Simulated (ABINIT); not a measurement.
# BaS (Fm-3m): refractive index against wavelength

The refractive index of BaS (Fm-3m) below the direct gap (2.31 eV on the mesh) is read from one computed spectrum, n = √(Re ε).

It takes space group Fm-3m (No. 225, cubic). Conventional cell: a = 6.388 Å, b = 6.388 Å, c = 6.388 Å, α = 90.00°, β = 90.00°, γ = 90.00°. Around Ba on site a lie 6 S at 3.19 Å. S on site b is surrounded by 6 Ba at 3.19 Å.

Method: ABINIT 10.8.3, PBE, independent particles, k-mesh 9×9×9, Lorentzian half width 0.05 eV.

Launch of the response step: `optic optic.abi`. The run took 52 s, its band step included, on 4 threads of Arm Neoverse V1, with other jobs on the host.

```
wavelength (nm)  photon energy E (eV)       n
           3000                 0.413  2.3058
           2000                 0.620  2.3137
           1550                 0.800       ?
           1310                 0.946  2.3335
           1064                 1.165  2.3529
            850                 1.459  2.3892
```

In the single-oscillator model n² − 1 = E₀E_d/(E₀² − E²), so 1/(n² − 1) = E₀/E_d − E²/(E₀E_d) is linear in E².

Working, on the rows shown:

| x = E² (eV²) | y = 1/(n² − 1) |
| --- | --- |
| 0.170801 | 0.231658 |
| 0.384302 | 0.229716 |
| 0.895757 | 0.224961 |
| 1.35784 | 0.220452 |
| 2.12762 | 0.212392 |

Means: x̄ = 0.98727, ȳ = 0.22384. Σ(x − x̄)(y − ȳ) = -0.02434, Σ(x − x̄)² = 2.476. Slope = -0.02434 / 2.476 = -0.009829; intercept = ȳ − slope · x̄ = 0.23354. Turned back into n, the line misses the rows shown by at most 0.0011.

Fill in the last column of the withheld row.

At x = 0.63984 the line gives y = 0.22725, that is 2.3239. The run gave 2.3234, so the interpolation is off by 0.00048, 0.6 % of the range in the table.

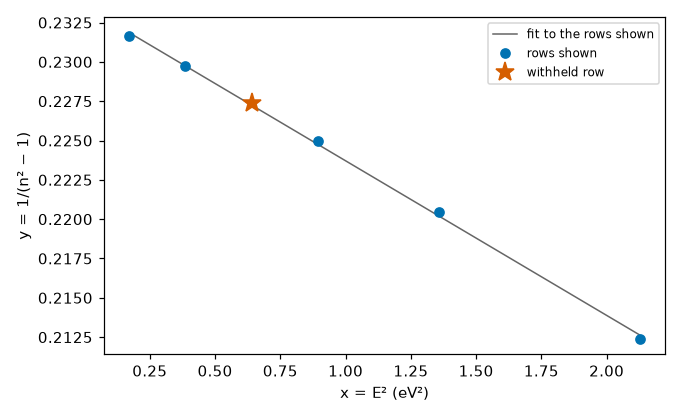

Refitted with all rows, the slope is -0.009842 and the intercept 0.23357. These give E₀ = √(intercept/−slope) = 4.87 eV and E_d = E₀/intercept = 20.9 eV; E₀ is 2.1 times the direct gap. The electronic limit at long wavelengths, without lattice vibrations, is n = √(1 + 1/intercept) = 2.298. Excitons are left out and so are local fields; PBE gaps are as a rule too small. The values come from a sum over the points of one k-mesh and carry its error, which grows as the direct gap shrinks. Spin-orbit coupling is left out.

[Logs are printed without paths, hosts, clocks, repeated set-up lines and the standing remarks that a program may print on its own settings, such as how far it seeks lower states.]
